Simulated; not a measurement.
**Geometry relaxation, with input and output: C (part 1 of 2)**

The run: geometry relaxation of C (4 atoms in the cell). Method and program: DFT PBE+D3(BJ), scalar-relativistic, plane waves, PAW, no spin polarisation.

The structure derives from a Materials Project entry.

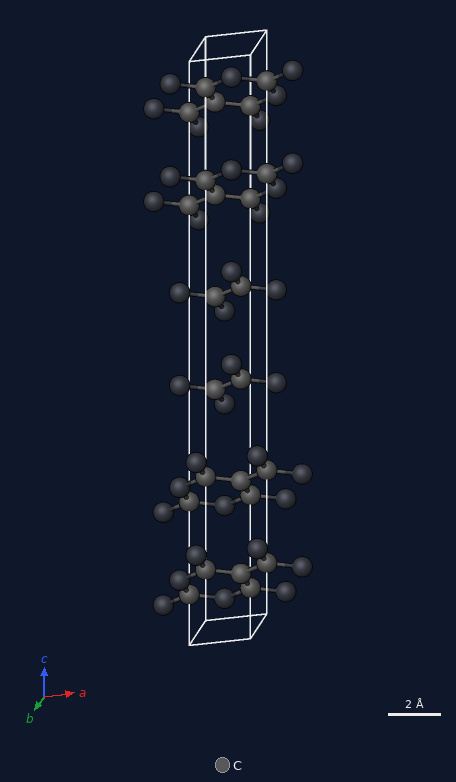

Figure 1. The starting structure (ball-and-stick view of the cell 3 times as large as that of the calculation, set on its symmetry axes, seen at an oblique angle; neighbours outside the cell are drawn fainter). An atom can appear more than once, as a periodic image.

### Input
```yaml
crystal:
  lattice:
    - [1.2331880975, 0.7119814801, 8.2826151019]
    - [-1.2331880975, 0.7119814801, 8.2826151019]
    - [0.0, -1.4239629602, 8.2826151019]
  atoms:
    - { symbol: C, position: [0.91282692, 0.91282692, 0.91282692] }
    - { symbol: C, position: [0.24614994, 0.24614994, 0.24614994] }
    - { symbol: C, position: [0.75385006, 0.75385006, 0.75385006] }
    - { symbol: C, position: [0.08717308, 0.08717308, 0.08717308] }
basis:
  ecutwfc: 420
kpoints:
  mp_grid: { grid: [12, 12, 12] }
hamiltonian:
  xc: pbe
  dispersion: d3bj
scf:
  occupations: { method: gaussian, width: 0.01 }
output:
  forces: true
  stress: true
  eigenvalues: true
relax:
  adjacent_minimum: "off"
  f_tol: 0.02
  max_steps: 70
  cell: { stress_tol: 0.1 }
```

Command:
```bash
dft run input.yaml --threads 2 --pin off --max-ram 5120MiB --backend cpu --events-out ev --progress --plain --runs-dir out
```

### The program's output
```
basis.fft_grid_basis auto: the FFT boxes are laid along the combinations [[1, 0, -1], [0, 1, -1], [0, 0, 1]] of the cell's own vectors, 2.466, 2.466 and 8.404 Å long. The dense box has 18×18×60 points. Along the cell's own vectors, as sized, it would have 60×60×60, 11.11 times as many. Of the 12 symmetry operations that the crystal satisfies within crystal.symmetry.tolerance (time reversal apart; of a slab, those that keep its plane) the dense box along the cell's own vectors carries 12, and the one as laid loses 8 of those. basis.fft_grid_basis: typed keeps the cell's own vectors: state it where this run's energies or levels are differenced outside the engine with another run's, or held beside a run that keeps those vectors.
Engine: dft, x86_64-unknown-linux-gnu
Pseudopotentials: kind: paw
Pseudopotential: C, paw, valence charge 4, recommended cutoff 420 eV (normal), C.paw
Functional definition: PBE
  parameter kappa = 0.804
  parameter beta = 0.06672455060314922
  exchange = pbe_x(kappa = kappa, mu = beta*pi^2/3)
  correlation = pbe_c(beta = beta)
Crystal: 4 atoms, lattice volume = 43.633 Å³
Basis set: ecut = 420 eV, 819 PW (Γ), FFT grids on a1−a3, a2−a3, a3, exchange–correlation on 36×36×120 points (8 copies of the dense FFT grid, shifted against one another)
Bands: 12, of which v1, the nominal top of the filled ones, is band 8 counted from 1 (7 counted from 0)
Symmetry: 12 space group operations
Space group: R-3m (ITA 166), of the structure as read, at distance tolerance 3.5e-5 Å
k-points: 189 of 1728
Non-local potential: C, projectors of the file, l = 0: 2, l = 1: 2, l = 2: 1
PAW form: soft (Blöchl's): semilocal exchange-correlation on the pseudo side does not see the compensation charge
PAW one-centre angular grid: C, 110 points (default); XC on 64 Gauss nodes
Initial density: superposition of atomic densities (neutral atoms: chi_scale 0, normalization atom), corrected by the library's trained network
Initial wavefunctions: pseudopotential atomic-orbital guess
Functional: x = pbe(κ = 0.804, μ = 0.2195149727645171), c = pbe(β = 0.06672455060314922)
SCF iter   1: F=—  HF=-1004.256689 eV  |F-HF|=—  |Δ(HF+E_count)|=         —  Δρ=3.92e-3  dr2=8.19e-3  ethr=1.77e-3  ⟨swp⟩=6.0  Hψ=13524  notcnv=0
preconditioner: auto → none  [insulator: Δε(μ)=0.179 eV  Ē_g=15.390 eV  σ=0.010 eV  W_gap=1.00  n_scr=6 (ndim 8)  ℏωp=22.5 eV  f_vac=0.206  D(μ)=0.00/eV (n_scr^D=0)  ε∞_Penn≈3.1]
SCF iter   2: F=—  HF=-1004.255027 eV  |F-HF|=—  |Δ(HF+E_count)|=   1.66e-3  Δρ=1.62e-3  dr2=7.56e-4  ethr=5.12e-5  ⟨swp⟩=2.8  Hψ=5881  notcnv=0
SCF iter   3: F=—  HF=-1004.255310 eV  |F-HF|=—  |Δ(HF+E_count)|=   2.84e-4  Δρ=4.45e-4  dr2=7.27e-5  ethr=4.72e-6  ⟨swp⟩=2.6  Hψ=4519  notcnv=0
SCF iter   4: F=—  HF=-1004.255323 eV  |F-HF|=—  |Δ(HF+E_count)|=   1.26e-5  Δρ=2.05e-4  dr2=2.53e-5  ethr=4.55e-7  ⟨swp⟩=2.1  Hψ=3718  notcnv=0
SCF iter   5: F=—  HF=-1004.255327 eV  |F-HF|=—  |Δ(HF+E_count)|=   3.89e-6  Δρ=5.76e-5  dr2=1.40e-6  ethr=1.58e-7  ⟨swp⟩=2.1  Hψ=3365  notcnv=0
SCF iter   6: F=-1004.255328 eV  HF=-1004.255328 eV  |F-HF|=1.40e-8  |Δ(HF+E_count)|=   9.01e-7  Δρ=6.54e-6  dr2=9.55e-9  ethr=6.25e-10  ⟨swp⟩=4.4  Hψ=11441  notcnv=0
SCF 1 converged in 6 iterations: F = -1004.255328 eV  dr2 = 9.55e-9
  greatest PAW one-centre occupation: 0.672 electrons in one spin orbital (limit 2), on the C atom at site 3 (counted from 0), in its partial waves of l = 0
relax step   1: F+E_penalty+E_count = -1004.25532788 eV  Δ(F+E_penalty+E_count) = +0.000e0 eV  max|allowed force component| = 6.713e-3 eV/Å  Δτ_max = 0.0000 Å  P = -0.752 GPa  Ω = 43.633 Å³  (6 SCF iters, dr2 threshold 1.00e-7 eV, accepted)
Crystal: 4 atoms, lattice volume = 42.035 Å³
Basis set: ecut = 420 eV, 801 PW (Γ), FFT grids on a1−a3, a2−a3, a3, exchange–correlation on 36×36×120 points (8 copies of the dense FFT grid, shifted against one another)
Initial density: handed on by an earlier stage of this run
Initial wavefunctions: those handed on with the density
iter 1 solved again at ethr=2.90e-4 eV; its pass at ethr=3.10e-3 eV (dr2=4.65e-2 eV) is discarded
SCF iter   1: F=—  HF=-1004.289763 eV  |F-HF|=—  |Δ(HF+E_count)|=         —  Δρ=1.11e-2  dr2=4.79e-2  ethr=2.90e-4  ⟨swp⟩=1.1  Hψ=19723  notcnv=0
preconditioner: auto → none  [insulator: Δε(μ)=0.272 eV  Ē_g=15.472 eV  σ=0.010 eV  W_gap=1.00  n_scr=4 (ndim 8)  ℏωp=22.9 eV  f_vac=0.158  D(μ)=0.00/eV (n_scr^D=0)  ε∞_Penn≈3.2]
SCF iter   2: F=—  HF=-1004.277536 eV  |F-HF|=—  |Δ(HF+E_count)|=   1.22e-2  Δρ=3.80e-3  dr2=1.09e-2  ethr=2.90e-4  ⟨swp⟩=2.7  Hψ=4345  notcnv=0
SCF iter   3: F=—  HF=-1004.275169 eV  |F-HF|=—  |Δ(HF+E_count)|=   2.37e-3  Δρ=2.45e-3  dr2=1.51e-3  ethr=6.82e-5  ⟨swp⟩=2.5  Hψ=3953  notcnv=0
SCF iter   4: F=—  HF=-1004.274980 eV  |F-HF|=—  |Δ(HF+E_count)|=   1.90e-4  Δρ=1.09e-3  dr2=2.78e-4  ethr=9.44e-6  ⟨swp⟩=2.5  Hψ=3601  notcnv=0  defer=1
SCF iter   5: F=—  HF=-1004.274940 eV  |F-HF|=—  |Δ(HF+E_count)|=   4.00e-5  Δρ=2.40e-4  dr2=1.11e-5  ethr=1.73e-6  ⟨swp⟩=2.9  Hψ=3911  notcnv=0  defer=1
SCF iter   6: F=-1004.274940 eV  HF=-1004.274940 eV  |F-HF|=1.24e-7  |Δ(HF+E_count)|=   6.47e-7  Δρ=3.27e-5  dr2=2.80e-7  ethr=2.50e-9  ⟨swp⟩=4.6  Hψ=12675  notcnv=0
SCF 2 converged in 6 iterations: F = -1004.274940 eV  dr2 = 2.80e-7
relax step   2: F+E_penalty+E_count = -1004.27494009 eV  Δ(F+E_penalty+E_count) = -1.961e-2 eV  max|allowed force component| = 5.209e-3 eV/Å  Δτ_max = 0.0303 Å  P = -0.483 GPa  Ω = 42.035 Å³  energy of the carried Pulay correction = +4.999e-3 eV  (6 SCF iters, dr2 threshold 4.00e-7 eV, accepted)
Crystal: 4 atoms, lattice volume = 39.910 Å³
Basis set: ecut = 420 eV, 757 PW (Γ), FFT grids on a1−a3, a2−a3, a3, exchange–correlation on 36×36×120 points (8 copies of the dense FFT grid, shifted against one another)
iter 1 solved again at ethr=1.74e-4 eV; its pass at ethr=3.10e-3 eV (dr2=2.78e-2 eV) is discarded
SCF iter   1: F=—  HF=-1004.306463 eV  |F-HF|=—  |Δ(HF+E_count)|=         —  Δρ=7.43e-3  dr2=2.88e-2  ethr=1.74e-4  ⟨swp⟩=1.1  Hψ=20104  notcnv=0
preconditioner: auto → none  [insulator: Δε(μ)=0.351 eV  Ē_g=15.569 eV  σ=0.010 eV  W_gap=1.00  n_scr=4 (ndim 8)  ℏωp=23.5 eV  f_vac=0.110  D(μ)=0.00/eV (n_scr^D=0)  ε∞_Penn≈3.3]
SCF iter   2: F=—  HF=-1004.296827 eV  |F-HF|=—  |Δ(HF+E_count)|=   9.64e-3  Δρ=2.51e-3  dr2=2.82e-3  ethr=1.74e-4  ⟨swp⟩=2.9  Hψ=4375  notcnv=0
SCF iter   3: F=—  HF=-1004.296714 eV  |F-HF|=—  |Δ(HF+E_count)|=   1.13e-4  Δρ=1.13e-3  dr2=1.12e-3  ethr=1.76e-5  ⟨swp⟩=3.1  Hψ=4564  notcnv=0
SCF iter   4: F=—  HF=-1004.296463 eV  |F-HF|=—  |Δ(HF+E_count)|=   2.52e-4  Δρ=5.50e-4  dr2=4.18e-5  ethr=7.03e-6  ⟨swp⟩=2.1  Hψ=3855  notcnv=0
SCF iter   5: F=—  HF=-1004.296491 eV  |F-HF|=—  |Δ(HF+E_count)|=   2.87e-5  Δρ=4.00e-5  dr2=2.76e-7  ethr=2.50e-9  ⟨swp⟩=5.0  Hψ=12844  notcnv=0
SCF iter   6: F=-1004.296492 eV  HF=-1004.296492 eV  |F-HF|=1.60e-8  |Δ(HF+E_count)|=   3.17e-7  Δρ=8.92e-6  dr2=2.67e-8  ethr=1.72e-9  ⟨swp⟩=2.7  Hψ=8695  notcnv=0
SCF 3 converged in 6 iterations: F = -1004.296492 eV  dr2 = 2.67e-8
relax step   3: F+E_penalty+E_count = -1004.29649151 eV  Δ(F+E_penalty+E_count) = -2.155e-2 eV  max|allowed force component| = 2.247e-2 eV/Å  Δτ_max = 0.0111 Å  P = -0.235 GPa  Ω = 39.910 Å³  energy of the carried Pulay correction = +1.189e-2 eV  (6 SCF iters, dr2 threshold 4.00e-7 eV, accepted)
Crystal: 4 atoms, lattice volume = 37.731 Å³
Basis set: ecut = 420 eV, 707 PW (Γ), FFT grids on a1−a3, a2−a3, a3, exchange–correlation on 36×36×120 points (8 copies of the dense FFT grid, shifted against one another)
iter 1 solved again at ethr=1.35e-3 eV; its pass at ethr=3.10e-3 eV (dr2=2.16e-1 eV) is discarded
SCF iter   1: F=—  HF=-1004.385485 eV  |F-HF|=—  |Δ(HF+E_count)|=         —  Δρ=2.66e-2  dr2=2.19e-1  ethr=1.35e-3  ⟨swp⟩=1.0  Hψ=20219  notcnv=0
preconditioner: auto → none  [insulator: Δε(μ)=0.316 eV  Ē_g=15.665 eV  σ=0.010 eV  W_gap=1.00  n_scr=4 (ndim 8)  ℏωp=24.2 eV  f_vac=0.030  D(μ)=0.00/eV (n_scr^D=0)  ε∞_Penn≈3.4]
SCF iter   2: F=—  HF=-1004.332310 eV  |F-HF|=—  |Δ(HF+E_count)|=   5.32e-2  Δρ=9.17e-3  dr2=5.20e-2  ethr=1.35e-3  ⟨swp⟩=2.4  Hψ=4104  notcnv=0
SCF iter   3: F=—  HF=-1004.320280 eV  |F-HF|=—  |Δ(HF+E_count)|=   1.20e-2  Δρ=6.05e-3  dr2=6.22e-3  ethr=3.25e-4  ⟨swp⟩=2.2  Hψ=3899  notcnv=0
SCF iter   4: F=—  HF=-1004.319383 eV  |F-HF|=—  |Δ(HF+E_count)|=   8.97e-4  Δρ=2.13e-3  dr2=6.52e-4  ethr=3.89e-5  ⟨swp⟩=3.0  Hψ=4059  notcnv=0
SCF iter   5: F=—  HF=-1004.319369 eV  |F-HF|=—  |Δ(HF+E_count)|=   1.33e-5  Δρ=3.66e-4  dr2=1.61e-5  ethr=4.08e-6  ⟨swp⟩=2.9  Hψ=4448  notcnv=0
SCF iter   6: F=—  HF=-1004.319375 eV  |F-HF|=—  |Δ(HF+E_count)|=   6.29e-6  Δρ=7.80e-5  dr2=1.78e-6  ethr=1.00e-7  ⟨swp⟩=2.8  Hψ=3799  notcnv=0
SCF iter   7: F=-1004.319375 eV  HF=-1004.319375 eV  |F-HF|=4.77e-10  |Δ(HF+E_count)|=   3.62e-7  Δρ=4.80e-6  dr2=8.35e-9  ethr=2.50e-9  ⟨swp⟩=6.5  Hψ=11661  notcnv=0
SCF 4 converged in 7 iterations: F = -1004.319375 eV  dr2 = 8.35e-9
relax step   4: F+E_penalty+E_count = -1004.31937513 eV  Δ(F+E_penalty+E_count) = -2.288e-2 eV  max|allowed force component| = 3.117e-2 eV/Å  Δτ_max = 0.0813 Å  P = -0.131 GPa  Ω = 37.731 Å³  energy of the carried Pulay correction = +1.926e-2 eV  (7 SCF iters, dr2 threshold 4.00e-7 eV, accepted)
Crystal: 4 atoms, lattice volume = 35.600 Å³
Basis set: ecut = 420 eV, 671 PW (Γ), FFT grids on a1−a3, a2−a3, a3, exchange–correlation on 36×36×120 points (8 copies of the dense FFT grid, shifted against one another)
iter 1 solved again at ethr=2.91e-3 eV; its pass at ethr=3.10e-3 eV (dr2=4.66e-1 eV) is discarded
SCF iter   1: F=—  HF=-1004.462950 eV  |F-HF|=—  |Δ(HF+E_count)|=         —  Δρ=4.06e-2  dr2=4.70e-1  ethr=2.91e-3  ⟨swp⟩=1.0  Hψ=20621  notcnv=0
preconditioner: auto → none  [insulator: Δε(μ)=0.196 eV  Ē_g=15.776 eV  σ=0.010 eV  W_gap=1.00  n_scr=4 (ndim 8)  ℏωp=24.9 eV  f_vac=0.032  D(μ)=0.00/eV (n_scr^D=0)  ε∞_Penn≈3.5]
SCF iter   2: F=—  HF=-1004.353117 eV  |F-HF|=—  |Δ(HF+E_count)|=   1.10e-1  Δρ=1.41e-2  dr2=1.16e-1  ethr=2.91e-3  ⟨swp⟩=2.5  Hψ=4347  notcnv=0
SCF iter   3: F=—  HF=-1004.325671 eV  |F-HF|=—  |Δ(HF+E_count)|=   2.74e-2  Δρ=9.52e-3  dr2=1.29e-2  ethr=7.22e-4  ⟨swp⟩=2.2  Hψ=4145  notcnv=0
SCF iter   4: F=—  HF=-1004.323709 eV  |F-HF|=—  |Δ(HF+E_count)|=   1.96e-3  Δρ=2.66e-3  dr2=8.14e-4  ethr=8.05e-5  ⟨swp⟩=2.8  Hψ=4425  notcnv=0
SCF iter   5: F=—  HF=-1004.323748 eV  |F-HF|=—  |Δ(HF+E_count)|=   3.88e-5  Δρ=3.83e-4  dr2=1.57e-5  ethr=5.09e-6  ⟨swp⟩=3.0  Hψ=4528  notcnv=0
SCF iter   6: F=—  HF=-1004.323756 eV  |F-HF|=—  |Δ(HF+E_count)|=   8.57e-6  Δρ=1.17e-4  dr2=3.80e-6  ethr=9.80e-8  ⟨swp⟩=2.1  Hψ=3727  notcnv=0
SCF iter   7: F=-1004.323756 eV  HF=-1004.323756 eV  |F-HF|=2.44e-9  |Δ(HF+E_count)|=   7.42e-7  Δρ=5.42e-6  dr2=7.94e-9  ethr=1.76e-9  ⟨swp⟩=3.7  Hψ=10303  notcnv=0
SCF 5 converged in 7 iterations: F = -1004.323756 eV  dr2 = 7.94e-9
  greatest PAW one-centre occupation: 0.673 electrons in one spin orbital (limit 2), on the C atom at site 3 (counted from 0), in its partial waves of l = 0
relax step   5: F+E_penalty+E_count = -1004.32375575 eV  Δ(F+E_penalty+E_count) = -4.381e-3 eV  max|allowed force component| = 4.177e-2 eV/Å  Δτ_max = 0.1315 Å  P = +0.418 GPa  Ω = 35.600 Å³  energy of the carried Pulay correction = +2.679e-2 eV  (7 SCF iters, dr2 threshold 2.82e-7 eV, rejected (line search))
Crystal: 4 atoms, lattice volume = 37.300 Å³
iter 1 solved again at ethr=1.35e-3 eV; its pass at ethr=3.10e-3 eV (dr2=2.17e-1 eV) is discarded
SCF iter   1: F=—  HF=-1004.385523 eV  |F-HF|=—  |Δ(HF+E_count)|=         —  Δρ=2.50e-2  dr2=2.20e-1  ethr=1.35e-3  ⟨swp⟩=1.0  Hψ=19760  notcnv=0
preconditioner: auto → none  [insulator: Δε(μ)=0.282 eV  Ē_g=15.587 eV  σ=0.010 eV  W_gap=1.00  n_scr=4 (ndim 8)  ℏωp=24.3 eV  f_vac=0.081  D(μ)=0.00/eV (n_scr^D=0)  ε∞_Penn≈3.4]
SCF iter   2: F=—  HF=-1004.340149 eV  |F-HF|=—  |Δ(HF+E_count)|=   4.54e-2  Δρ=8.44e-3  dr2=6.23e-2  ethr=1.35e-3  ⟨swp⟩=2.6  Hψ=4416  notcnv=0
SCF iter   3: F=—  HF=-1004.325379 eV  |F-HF|=—  |Δ(HF+E_count)|=   1.48e-2  Δρ=6.06e-3  dr2=5.77e-3  ethr=3.89e-4  ⟨swp⟩=2.1  Hψ=3826  notcnv=0
SCF iter   4: F=—  HF=-1004.324780 eV  |F-HF|=—  |Δ(HF+E_count)|=   5.99e-4  Δρ=1.26e-3  dr2=1.99e-4  ethr=3.61e-5  ⟨swp⟩=3.0  Hψ=4418  notcnv=0
SCF iter   5: F=—  HF=-1004.324831 eV  |F-HF|=—  |Δ(HF+E_count)|=   5.11e-5  Δρ=1.57e-4  dr2=2.54e-6  ethr=1.24e-6  ⟨swp⟩=2.8  Hψ=3939  notcnv=0
SCF iter   6: F=—  HF=-1004.324838 eV  |F-HF|=—  |Δ(HF+E_count)|=   6.82e-6  Δρ=4.99e-5  dr2=7.89e-7  ethr=1.59e-8  ⟨swp⟩=2.1  Hψ=3699  notcnv=0
SCF iter   7: F=—  HF=-1004.324838 eV  |F-HF|=—  |Δ(HF+E_count)|=   6.63e-8  Δρ=3.64e-6  dr2=2.05e-9  ethr=4.93e-9  ⟨swp⟩=2.5  Hψ=3788  notcnv=0
SCF iter   8: F=-1004.324838 eV  HF=-1004.324838 eV  |F-HF|=3.80e-10  |Δ(HF+E_count)|=   6.22e-9  Δρ=9.96e-7  dr2=1.48e-10  ethr=1.00e-12  ⟨swp⟩=5.9  Hψ=9785  notcnv=0
SCF 6 converged in 8 iterations: F = -1004.324838 eV  dr2 = 1.48e-10
relax step   6: F+E_penalty+E_count = -1004.32483802 eV  Δ(F+E_penalty+E_count) = -5.463e-3 eV  max|allowed force component| = 1.040e-2 eV/Å  Δτ_max = 0.0544 Å  P = -0.062 GPa  Ω = 37.300 Å³  energy of the carried Pulay correction = +2.075e-2 eV  (8 SCF iters, accepted)
Crystal: 4 atoms, lattice volume = 36.886 Å³
Basis set: ecut = 420 eV, 701 PW (Γ), FFT grids on a1−a3, a2−a3, a3, exchange–correlation on 36×36×120 points (8 copies of the dense FFT grid, shifted against one another)
iter 1 solved again at ethr=7.40e-5 eV; its pass at ethr=3.10e-3 eV (dr2=1.18e-2 eV) is discarded
SCF iter   1: F=—  HF=-1004.330392 eV  |F-HF|=—  |Δ(HF+E_count)|=         —  Δρ=6.11e-3  dr2=1.19e-2  ethr=7.40e-5  ⟨swp⟩=1.0  Hψ=18737  notcnv=0
preconditioner: auto → none  [insulator: Δε(μ)=0.248 eV  Ē_g=15.654 eV  σ=0.010 eV  W_gap=1.00  n_scr=4 (ndim 8)  ℏωp=24.5 eV  f_vac=0.030  D(μ)=0.00/eV (n_scr^D=0)  ε∞_Penn≈3.4]
SCF iter   2: F=—  HF=-1004.327759 eV  |F-HF|=—  |Δ(HF+E_count)|=   2.63e-3  Δρ=2.09e-3  dr2=3.18e-3  ethr=7.40e-5  ⟨swp⟩=2.4  Hψ=4000  notcnv=0
SCF iter   3: F=—  HF=-1004.327018 eV  |F-HF|=—  |Δ(HF+E_count)|=   7.41e-4  Δρ=1.46e-3  dr2=3.29e-4  ethr=1.99e-5  ⟨swp⟩=2.1  Hψ=3794  notcnv=0
SCF iter   4: F=—  HF=-1004.326972 eV  |F-HF|=—  |Δ(HF+E_count)|=   4.59e-5  Δρ=3.70e-4  dr2=1.65e-5  ethr=2.06e-6  ⟨swp⟩=2.2  Hψ=3627  notcnv=0
SCF iter   5: F=—  HF=-1004.326976 eV  |F-HF|=—  |Δ(HF+E_count)|=   3.55e-6  Δρ=4.87e-5  dr2=2.43e-7  ethr=1.03e-7  ⟨swp⟩=2.3  Hψ=3770  notcnv=0
SCF iter   6: F=-1004.326976 eV  HF=-1004.326976 eV  |F-HF|=5.55e-8  |Δ(HF+E_count)|=   1.75e-7  Δρ=1.57e-5  dr2=7.65e-8  ethr=1.10e-9  ⟨swp⟩=5.7  Hψ=11205  notcnv=0
SCF 7 converged in 6 iterations: F = -1004.326976 eV  dr2 = 7.65e-8
relax step   7: F+E_penalty+E_count = -1004.32697601 eV  Δ(F+E_penalty+E_count) = -2.138e-3 eV  max|allowed force component| = 1.912e-3 eV/Å  Δτ_max = 0.0189 Å  P = +0.004 GPa  Ω = 36.886 Å³  energy of the carried Pulay correction = +2.221e-2 eV  (6 SCF iters, dr2 threshold 1.76e-7 eV, accepted)
Basis set: ecut = 420 eV, 701 PW (Γ), FFT grids on a1−a3, a2−a3, a3, exchange–correlation on 36×36×96 points (8 copies of the dense FFT grid, shifted against one another)
Initial wavefunctions: pseudopotential atomic-orbital guess (no wavefunctions were taken with the density)
iter 1 solved again at ethr=2.74e-7 eV; its pass at ethr=3.10e-3 eV (dr2=4.39e-5 eV) is discarded
```

Cost: the PBE+D3(BJ) cell relaxation behind this (4 atoms in its input) needed 71 s on 2 threads of Intel Xeon at 2.5 GHz (Skylake/Cascade Lake), with a peak memory of 0.42 GiB. The host was shared with other jobs. The program was a development build.
